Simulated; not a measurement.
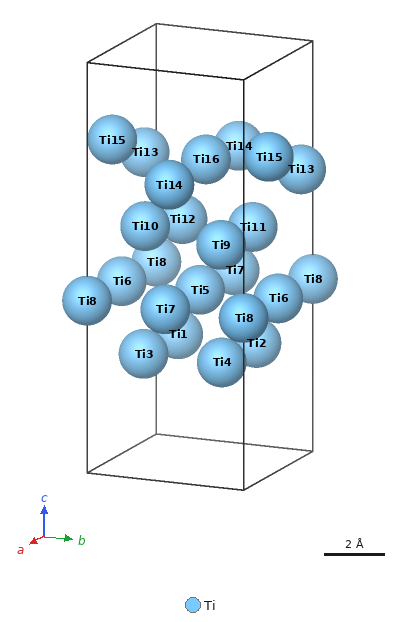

**Figure 1.** The structure as given in the input (spheres-only view of the cell of the calculation, with the vacuum cut short, seen slightly off an axis; atoms are numbered from 1 in the order of the input). An atom can appear more than once, as a periodic image.

# Single-point calculation of Ti

Ti (slab, 16 atoms in the cell), computed with DFT PBE+D3(BJ), scalar-relativistic, plane waves, PAW, no spin polarisation.

The structure derives from an entry of the Crystallography Open Database. It belongs to a series of runs on one base structure; here: the slab at its places in the relaxed adsorbed structure. Figures and captions count atoms from 1; the log counts them from 0 in places.

### What the program printed
```
Engine: dft, x86_64-unknown-linux-gnu
Pseudopotentials: kind: paw
Pseudopotential: Ti, paw, valence charge 12, recommended cutoff 420 eV (normal), Ti.paw
Functional definition: PBE
  parameter kappa = 0.804
  parameter beta = 0.06672455060314922
  exchange = pbe_x(kappa = kappa, mu = beta*pi^2/3)
  correlation = pbe_c(beta = beta)
Crystal: 16 atoms, lattice volume = 849.184 Å³
Basis set: ecut = 420 eV, 16731 PW (Γ), exchange–correlation on 80×80×360 points (8 copies of the dense FFT grid, shifted against one another)
Bands: 116, of which v1, the nominal top of the filled ones, is band 96 counted from 1 (95 counted from 0)
Symmetry: 1 space group operations
Space group: P1 (ITA 1), of the structure as read, at distance tolerance 9.5e-5 Å
k-points: 10 of 16 (time reversal used)
Non-local potential: Ti, projectors of the file, l = 0: 3, l = 1: 2, l = 2: 3, l = 3: 1
PAW form: soft (Blöchl's): semilocal exchange-correlation on the pseudo side does not see the compensation charge
PAW one-centre angular grid: Ti, 590 points (default); XC on 64 Gauss nodes
Initial density: superposition of atomic densities (neutral atoms: chi_scale 0, normalization atom), corrected by the library's trained network
Initial wavefunctions: pseudopotential atomic-orbital guess
Functional: x = pbe(κ = 0.804, μ = 0.2195149727645171), c = pbe(β = 0.06672455060314922)
SCF iter   1: F=—  HF=-39991.987784 eV  |F-HF|=—  |Δ(HF+E_count)|=         —  Δρ=7.22e-3  dr2=5.51e0  ethr=1.77e-3  p=0.018 e·Å  D=3.88e-3 V/Å  ΔV_dip=-0.10 eV  dr2_dipole=2.32e0  V_vac-E_F(+/−)=3.62/3.72 eV  ⟨swp⟩=8.9  Hψ=5588  notcnv=0
efield: sawtooth ramp at fractional position 0.9241 (placed from the atoms, in the widest stretch of the axis that holds none; the zero of the levels goes with the place), width 0.0400; the density the first Hamiltonian is built on has a dipole p = 0.018 e·Å; the dipole correction subtracts the counter field D = 3.88e-3 V/Å, which shifts the + side's vacuum level by -0.10 eV against the − side's; the planar-averaged density in the ramp window peaks in size at 9.7e-6 e/Å³
preconditioner: auto → LDOS  [metal: Δε(μ)=0.007 eV  Ē_g=2.048 eV  σ=0.100 eV  W_gap=0.04  n_scr=128 (ndim 8)  ℏωp=10.2 eV  f_vac=0.584  D(μ)=34.30/eV (n_scr^D=306)  β→1.0]
SCF iter   2: F=—  HF=-39991.946951 eV  |F-HF|=—  |Δ(HF+E_count)|=   4.08e-2  Δρ=2.89e-3  dr2=2.15e-1  ethr=1.77e-3  p=0.044 e·Å  D=9.37e-3 V/Å  ΔV_dip=-0.24 eV  dr2_dipole=5.79e-2  V_vac-E_F(+/−)=3.76/4.00 eV  ⟨swp⟩=1.5  Hψ=1353  notcnv=0  defer=23
SCF iter   3: F=—  HF=-39991.945474 eV  |F-HF|=—  |Δ(HF+E_count)|=   1.48e-3  Δρ=1.16e-3  dr2=2.93e-2  ethr=1.12e-4  p=0.047 e·Å  D=1.01e-2 V/Å  ΔV_dip=-0.26 eV  dr2_dipole=6.54e-3  V_vac-E_F(+/−)=3.74/4.00 eV  ⟨swp⟩=2.0  Hψ=1460  notcnv=0  defer=62
SCF iter   4: F=—  HF=-39991.944259 eV  |F-HF|=—  |Δ(HF+E_count)|=   1.22e-3  Δρ=2.59e-4  dr2=1.13e-3  ethr=1.53e-5  p=0.050 e·Å  D=1.07e-2 V/Å  ΔV_dip=-0.28 eV  dr2_dipole=1.66e-4  V_vac-E_F(+/−)=3.75/4.03 eV  ⟨swp⟩=2.0  Hψ=1328  notcnv=0  defer=62
SCF iter   5: F=—  HF=-39991.944415 eV  |F-HF|=—  |Δ(HF+E_count)|=   1.56e-4  Δρ=1.02e-4  dr2=2.35e-4  ethr=5.91e-7  p=0.053 e·Å  D=1.14e-2 V/Å  ΔV_dip=-0.30 eV  dr2_dipole=2.07e-6  V_vac-E_F(+/−)=3.75/4.04 eV  ⟨swp⟩=2.5  Hψ=1426  notcnv=0  defer=62
SCF iter   6: F=—  HF=-39991.944473 eV  |F-HF|=—  |Δ(HF+E_count)|=   5.79e-5  Δρ=5.19e-5  dr2=1.21e-4  ethr=1.23e-7  p=0.055 e·Å  D=1.18e-2 V/Å  ΔV_dip=-0.31 eV  dr2_dipole=1.42e-5  V_vac-E_F(+/−)=3.75/4.06 eV  ⟨swp⟩=2.1  Hψ=1428  notcnv=0  defer=62
SCF iter   7: F=—  HF=-39991.944490 eV  |F-HF|=—  |Δ(HF+E_count)|=   1.67e-5  Δρ=2.29e-5  dr2=1.22e-5  ethr=6.29e-8  p=0.057 e·Å  D=1.21e-2 V/Å  ΔV_dip=-0.31 eV  dr2_dipole=2.25e-8  V_vac-E_F(+/−)=3.75/4.06 eV  ⟨swp⟩=2.0  Hψ=1381  notcnv=0  defer=62
SCF iter   8: F=—  HF=-39991.944007 eV  |F-HF|=—  |Δ(HF+E_count)|=   4.83e-4  Δρ=1.06e-5  dr2=2.35e-6  ethr=6.35e-9  p=0.057 e·Å  D=1.22e-2 V/Å  ΔV_dip=-0.32 eV  dr2_dipole=5.84e-8  V_vac-E_F(+/−)=3.75/4.07 eV  ⟨swp⟩=2.7  Hψ=1500  notcnv=0  defer=28
SCF iter   9: F=—  HF=-39991.944009 eV  |F-HF|=—  |Δ(HF+E_count)|=   1.80e-6  Δρ=4.54e-6  dr2=4.48e-7  ethr=1.23e-9  p=0.058 e·Å  D=1.23e-2 V/Å  ΔV_dip=-0.32 eV  dr2_dipole=5.36e-8  V_vac-E_F(+/−)=3.75/4.07 eV  ⟨swp⟩=2.8  Hψ=1441  notcnv=0  defer=28
SCF iter  10: F=-39991.944009 eV  HF=-39991.944009 eV  |F-HF|=1.80e-9  |Δ(HF+E_count)|=   3.01e-7  Δρ=2.03e-6  dr2=7.39e-8  ethr=5.21e-11  p=0.058 e·Å  D=1.23e-2 V/Å  ΔV_dip=-0.32 eV  dr2_dipole=3.50e-9  V_vac-E_F(+/−)=3.75/4.07 eV  ⟨swp⟩=18.4  Hψ=5164  notcnv=0
SCF 1 converged in 10 iterations: F = -39991.944009 eV  dr2 = 7.39e-8
  greatest PAW one-centre occupation: 0.999 electrons in one spin orbital (limit 2), on the Ti atom at site 4 (counted from 0), in its partial waves of l = 0
```

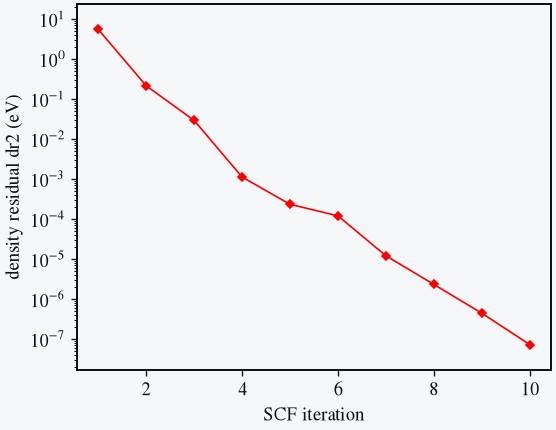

**Figure 2.** Convergence of the self-consistent field: density residual dr2 against the SCF iteration. The residual falls at every step.

```
SCF converged after 10 iterations
Free energy (F): -39991.944009 eV
Harris-Foulkes:  -39991.944009 eV  (|F-HF|=1.80e-9)
Internal energy: -39991.756450 eV  (E = F + TS)
E sigma→0 (E₀):  -39991.850229 eV
Entropy (-TS):   -0.187560 eV (-11.722 meV/atom)
Fermi energy:    1.840042 eV
Dipole field:    D = 0.012266 V/Å  (p = 0.057564 e·Å, saw-weighted, corrected)
Work function:   Φ+ = 3.7498 eV   Φ− = 4.0692 eV
Levels:          The Fermi level and band energies are counted from a zero that moves with the ramp; work functions are not
--- Per-component energies (eV) ---
  E_band       = -4713.931388
  E_kinetic    = 4339.000770
  E_local      = -215885.416476  (includes V_loc(G=0)·N_el)
  E_nonlocal   = 141.564651
  E_hartree    = 105680.594469
  E_xc         = -1544.796201
  E_vxc        = -1931.105008  (∫ρ·V_xc dr)
  E_paw        = -16765.100708  (= ΣΔE_a)
  E_vpaw       = -2740.127344  (= ΣTr[D̂ρ^β])
  E_aug_tail   = 0.001925  (compensation charges beyond the density's cutoff)
  E_efield     = 0.000353  (sawtooth field / dipole correction)
  E_vefield    = 0.982831  (∫n·V_field dr)
  E_ewald      = 84049.254988
  E_disp       = -6.860220  (pairwise vdW)
  E_smearing   = -0.187560  (= −TS)
  E_closure    = 0.000000  (closes the sum)
  Σ components = -39991.944009   (vs F -39991.944009, Δ=0.00e0)
--- Forces (eV/Å), atoms counted from 1 ---
  atom   1  Ti    -0.01683601    -0.06404965     0.44513825
  atom   2  Ti    -0.03781433     0.05645809     0.65437573
  atom   3  Ti     0.01910000    -0.00608608     0.44571743
  atom   4  Ti     0.03995497     0.01890094     0.49792719
  atom   5  Ti     0.46700659    -0.09864987    -0.64928976
  atom   6  Ti     0.23503352     0.10616353    -0.56898253
  atom   7  Ti    -0.51383629    -0.03557625    -0.70384608
  atom   8  Ti    -0.21324211     0.06302213    -0.34538084
  atom   9  Ti     0.08021733    -0.16627888     0.97515938
  atom  10  Ti     0.14829345     0.25767209     0.40791068
  atom  11  Ti    -0.05143185     0.24207553     0.51369838
  atom  12  Ti    -0.04543887    -0.32002642     0.66504357
  atom  13  Ti    -0.37592202     0.09112188     0.62625236
  atom  14  Ti     0.16779375    -0.07665909    -0.34501626
  atom  15  Ti     0.09543132     0.07230718    -1.67124207
  atom  16  Ti     0.00167417    -0.14039746    -0.94735230
  max |Σ_I F_I| component: 1.13e-4 eV/Å
--- Band table (eV; the first three rows and the last of 10) ---
  k-point 0: bands = ["-55.5195", "-55.2008", "-55.0399", "-54.9778", "-54.9454", "-54.9025", "-54.8801", "-54.8744", "-54.8120", "-54.7976", "-54.6720", "-54.6243", "-54.6112", "-54.5670", "-54.5573", "-54.5167", "-31.9244", "-31.7283", "-31.6917", "-31.5668", "-31.5192", "-31.4924", "-31.4518", "-31.4362", "-31.4141", "-31.4002", "-31.3934", "-31.3837", "-31.3697", "-31.3536", "-31.3516", "-31.3259", "-31.3015", "-31.2515", "-31.2138", "-31.2068", "-31.2021", "-31.1764", "-31.1363", "-31.1277", "-31.1081", "-31.0741", "-31.0396", "-31.0194", "-30.9988", "-30.9922", "-30.9677", "-30.9600", "-30.9157", "-30.9017", "-30.8879", "-30.8607", "-30.8384", "-30.8152", "-30.7675", "-30.7422", "-30.7219", "-30.7077", "-30.6965", "-30.6900", "-30.6770", "-30.6529", "-30.6180", "-30.5588", "-3.7029", "-2.5638", "-1.3513", "-0.7445", "-0.5557", "-0.5239", "-0.4238", "-0.4070", "-0.4005", "-0.3511", "0.0972", "0.1501", "0.1791", "0.1887", "0.2550", "0.4277", "0.4556", "0.4860", "0.9643", "0.9807", "1.2444", "1.2505", "1.3430", "1.4949", "1.5505", "1.5744", "1.6125", "1.7772", "1.8274", "1.8624", "1.9298", "1.9510", "1.9799", "2.0668", "2.1223", "2.1967", "2.2320", "2.2838", "2.3010", "2.3564", "2.4176", "2.4693", "2.5023", "2.5831", "2.6169", "2.6450", "2.7435", "2.9085", "2.9573", "3.0114", "3.0247", "3.0847"]
  k-point 1: bands = ["-55.5194", "-55.2008", "-55.0389", "-54.9782", "-54.9381", "-54.9003", "-54.8873", "-54.8691", "-54.8176", "-54.8000", "-54.6655", "-54.6283", "-54.6094", "-54.5669", "-54.5622", "-54.5170", "-31.9248", "-31.7294", "-31.6861", "-31.5640", "-31.5189", "-31.4597", "-31.4429", "-31.4247", "-31.4017", "-31.3825", "-31.3691", "-31.3572", "-31.3543", "-31.3418", "-31.3241", "-31.3098", "-31.2780", "-31.2390", "-31.2337", "-31.2178", "-31.1995", "-31.1894", "-31.1361", "-31.1180", "-31.1002", "-31.0744", "-31.0560", "-31.0259", "-31.0154", "-30.9896", "-30.9738", "-30.9605", "-30.9425", "-30.9347", "-30.9087", "-30.8591", "-30.8325", "-30.8126", "-30.7940", "-30.7648", "-30.7503", "-30.7264", "-30.7150", "-30.6865", "-30.6735", "-30.6508", "-30.6166", "-30.5811", "-3.3684", "-2.2592", "-1.2548", "-1.0700", "-0.6814", "-0.4837", "-0.3091", "-0.2610", "-0.2436", "-0.1682", "-0.0602", "0.2440", "0.3150", "0.3813", "0.4302", "0.4843", "0.5548", "0.6091", "0.7668", "0.9970", "1.0632", "1.2159", "1.3099", "1.3434", "1.4118", "1.5007", "1.5629", "1.6617", "1.7152", "1.8055", "1.8239", "1.8570", "1.9053", "1.9633", "2.0412", "2.1149", "2.1881", "2.2228", "2.3263", "2.4176", "2.4513", "2.4801", "2.5316", "2.5972", "2.6548", "2.7002", "2.8502", "2.9067", "2.9272", "3.0287", "3.0735", "3.0876"]
  k-point 2: bands = ["-55.5193", "-55.2008", "-55.0380", "-54.9787", "-54.9273", "-54.8994", "-54.8965", "-54.8620", "-54.8248", "-54.8026", "-54.6538", "-54.6401", "-54.6030", "-54.5720", "-54.5639", "-54.5173", "-31.9251", "-31.7304", "-31.6810", "-31.5616", "-31.5147", "-31.4440", "-31.4152", "-31.3986", "-31.3877", "-31.3686", "-31.3577", "-31.3561", "-31.3491", "-31.3282", "-31.3024", "-31.2598", "-31.2463", "-31.2355", "-31.2140", "-31.2001", "-31.1981", "-31.1604", "-31.1389", "-31.1298", "-31.1240", "-31.1012", "-31.0892", "-31.0673", "-31.0271", "-31.0057", "-30.9916", "-30.9505", "-30.9280", "-30.9176", "-30.9006", "-30.8697", "-30.8682", "-30.8254", "-30.8226", "-30.8061", "-30.7958", "-30.7376", "-30.7199", "-30.6808", "-30.6614", "-30.6512", "-30.6191", "-30.5995", "-2.4893", "-2.4211", "-1.5297", "-1.4195", "-0.4876", "-0.3858", "-0.0641", "-0.0270", "0.0133", "0.0937", "0.1202", "0.2353", "0.2709", "0.3681", "0.4549", "0.5166", "0.6954", "0.7847", "0.8660", "0.8928", "0.9560", "1.0070", "1.0399", "1.1232", "1.2529", "1.3186", "1.3802", "1.5008", "1.6129", "1.6932", "1.7710", "1.8006", "1.8839", "1.9662", "2.0281", "2.1111", "2.1751", "2.2837", "2.3239", "2.4254", "2.5111", "2.5378", "2.6397", "2.7208", "2.7667", "2.7908", "2.9172", "2.9328", "2.9400", "2.9507", "3.1342", "3.1868"]
  k-point 9: bands = ["-55.5191", "-55.1973", "-55.0417", "-54.9786", "-54.9128", "-54.8964", "-54.8858", "-54.8767", "-54.8372", "-54.7991", "-54.6391", "-54.6316", "-54.6192", "-54.5927", "-54.5551", "-54.5180", "-31.9270", "-31.7189", "-31.6768", "-31.5515", "-31.4415", "-31.4105", "-31.3921", "-31.3798", "-31.3597", "-31.3313", "-31.3269", "-31.2979", "-31.2810", "-31.2510", "-31.2455", "-31.2342", "-31.2008", "-31.1869", "-31.1842", "-31.1790", "-31.1720", "-31.1647", "-31.1528", "-31.1512", "-31.1471", "-31.1431", "-31.1129", "-31.0998", "-31.0801", "-31.0592", "-31.0382", "-31.0088", "-30.9736", "-30.9476", "-30.9268", "-30.8835", "-30.8712", "-30.8491", "-30.8421", "-30.8238", "-30.8092", "-30.7921", "-30.7814", "-30.7261", "-30.6946", "-30.6549", "-30.6158", "-30.6008", "-1.4732", "-1.4385", "-1.4095", "-1.3932", "-0.5829", "-0.5150", "-0.4620", "-0.4581", "0.3307", "0.3592", "0.4004", "0.4117", "0.4925", "0.5276", "0.5454", "0.5664", "0.9942", "1.0896", "1.1956", "1.2677", "1.2873", "1.3404", "1.3583", "1.3808", "1.3873", "1.3916", "1.4415", "1.4962", "1.5390", "1.5524", "1.5986", "1.6344", "1.6737", "1.6824", "1.7302", "1.7446", "1.8389", "1.8830", "1.9991", "2.1596", "2.2110", "2.3801", "2.4779", "2.5762", "2.7255", "2.7909", "2.8033", "2.8077", "2.8236", "2.8379", "2.8488", "2.9544"]
```

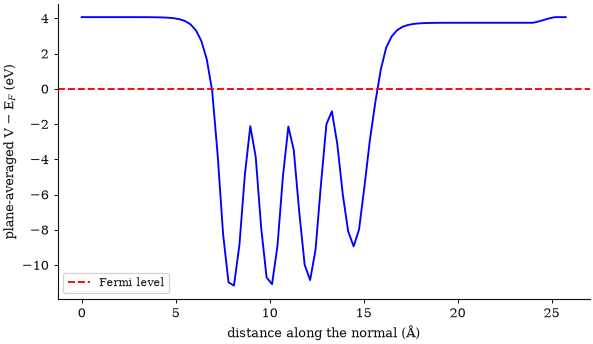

**Figure 3.** Plane average of the electrostatic potential energy of an electron across the cell, from the Fermi level. The vacuum level lies 3.75 eV above the Fermi level on the upper side and 4.07 eV on the lower.

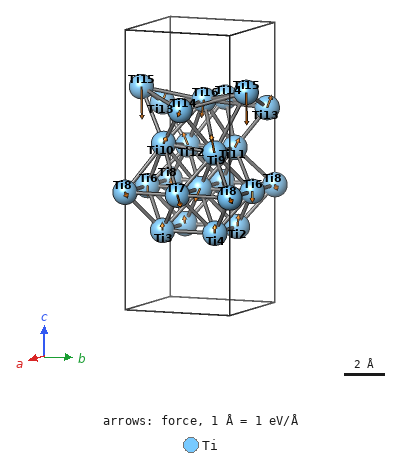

**Figure 4.** Forces on the atoms as orange arrows (ball-and-stick view of the cell of the calculation, with the vacuum cut short, seen slightly off an axis; atoms are numbered from 1 in the order of the input). The largest act on Ti15 (1.68 eV/Å); Ti9 (0.99 eV/Å); Ti16 (0.96 eV/Å); Ti7 (0.87 eV/Å), among others. The geometry is not a stationary point of this energy.

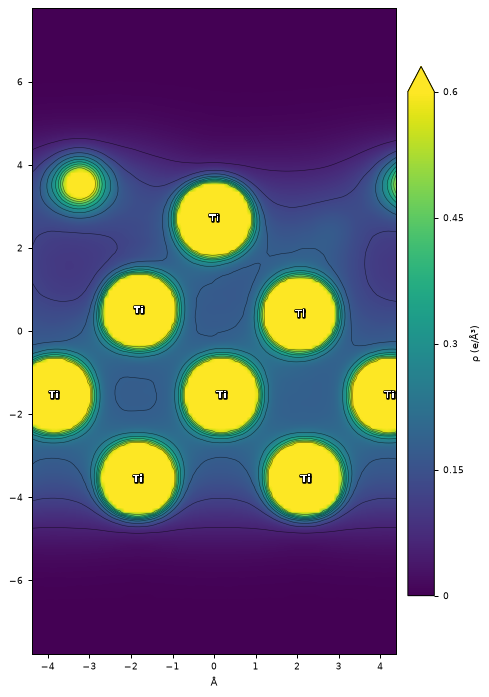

**Figure 5.** Valence pseudo-density on the (110) plane of the calculation cell, a cut from vacuum to vacuum. Atoms in the plane: Ti. Ti–Ti (2.72 Å): the density is about 0.23 e/Å³ at the midpoint. Ti–Ti (2.86 Å): ρ is about 0.21 e/Å³ halfway. Ti–Ti (2.89 Å): ρ at the midpoint is about 0.21 e/Å³. The density dies away to nearly zero in the vacuum. The fields are those of the smooth PAW valence density.

This output came from the following input.

### Input
```yaml
crystal:
  lattice:
    - [5.7102790035, 0.0, 0.0]
    - [0.0, 5.7102790035, 0.0]
    - [0.0, 0.0, 26.0427655087]
  atoms:
    - { symbol: Ti, position: [0.25, 0.25, 0.3071870381] }
    - { symbol: Ti, position: [0.25, 0.75, 0.3071870381] }
    - { symbol: Ti, position: [0.75, 0.25, 0.3071870381] }
    - { symbol: Ti, position: [0.75, 0.75, 0.3071870381] }
    - { symbol: Ti, position: [0.5, 0.5, 0.3847090855] }
    - { symbol: Ti, position: [0.5, 0.0, 0.3847090855] }
    - { symbol: Ti, position: [0.0, 0.5, 0.3847090855] }
    - { symbol: Ti, position: [0.0, 0.0, 0.3847090855] }
    - { symbol: Ti, position: [0.7554550345, 0.7480966428, 0.4629497786] }
    - { symbol: Ti, position: [0.7319670255, 0.2523239822, 0.4752495315] }
    - { symbol: Ti, position: [0.2587047304, 0.7296817996, 0.4606764235] }
    - { symbol: Ti, position: [0.2436652727, 0.2747677293, 0.4598257773] }
    - { symbol: Ti, position: [0.1726973843, 0.0012235889, 0.5385055171] }
    - { symbol: Ti, position: [-0.0318171233, 0.5117955949, 0.5480395185] }
    - { symbol: Ti, position: [0.6694633644, 0.0144809533, 0.5810982346] }
    - { symbol: Ti, position: [0.4698710269, 0.5250054609, 0.5561460677] }
basis:
  ecutwfc: 420
kpoints:
  mp_grid: { grid: [4, 4, 1] }
hamiltonian:
  xc: pbe
  dispersion: d3bj
scf:
  occupations: { method: gaussian, width: 0.1 }
output:
  forces: true
  eigenvalues: true
  write_density: true
  volumetric_format: npy
efield:
  axis: 3
  dipole_correction: true
  ramp_width: 0.04
```

Launch command:
```bash
dft run input.yaml --threads 4 --pin off --max-ram 10240MiB --backend cpu --events-out ev --progress --plain --runs-dir out
```

### Summary

```csv
quantity,value
outcome,converged
electrons treated,192
free energy,−39991.9440 eV
"work function, top face",3.75 eV
"work function, bottom face",4.07 eV
Fermi energy,1.840 eV
gap on the k-point mesh,none (metallic)
work function (upper face),3.75 eV
largest force (length of the vector),1.676 eV/Å
hardware,"4 threads of Intel Xeon (Granite Rapids), 32 GiB of memory available, shared host"
wall time,13 s (CPU time 51 s)
peak memory,2.2 GiB
```
